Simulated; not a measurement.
# AlN: from ε₂ to the dielectric constant ε∞

AlN, hexagonal, space group P6₃mc (No. 186), a = 3.113 Å and c = 4.981 Å. The response was computed with LDA, for independent particles, on a mesh of 12 × 12 × 6 k-points, with Gaussian lines of 0.17 eV full width. The field points along the optic axis.

All transitions between bands add to the electrons' share of the dielectric constant, ε∞, each weighted by the inverse of its energy.

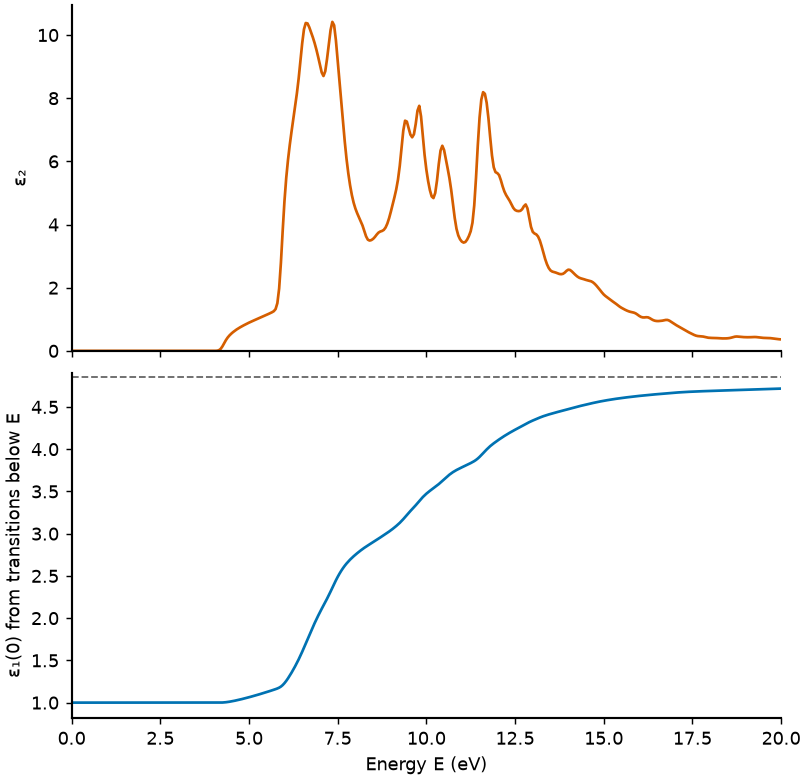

The lower curve adds up the transitions by ε₁(0) = 1 + (2/π) ∫ ε₂(E)/E dE, from zero to the energy on the axis. The dashed line marks where the run's own curve of ε₁ starts, 4.85. Half of what exceeds 1 is reached at 8.6 eV; transitions above 12 eV add 0.75. The integral ends at 4.72, so a small part comes from transitions beyond the plot. Weighted with E instead of 1/E, the same integral counts electrons: up to 20 eV it comes to 5.1 electrons for each AlN.

Local fields, left out here, as a rule lower ε∞. The attraction between electron and hole is left out; it would move strength to lower energies. Since LDA tends to underestimate gaps, a measured ε∞ is probably lower.

The run (SCF and optical response, LDA, AlN, 4 atoms, k-mesh 8×8×5, cutoff 420 eV, dense mesh 12×12×6) took 20 s on 4 threads of Arm Neoverse V1, shared host.
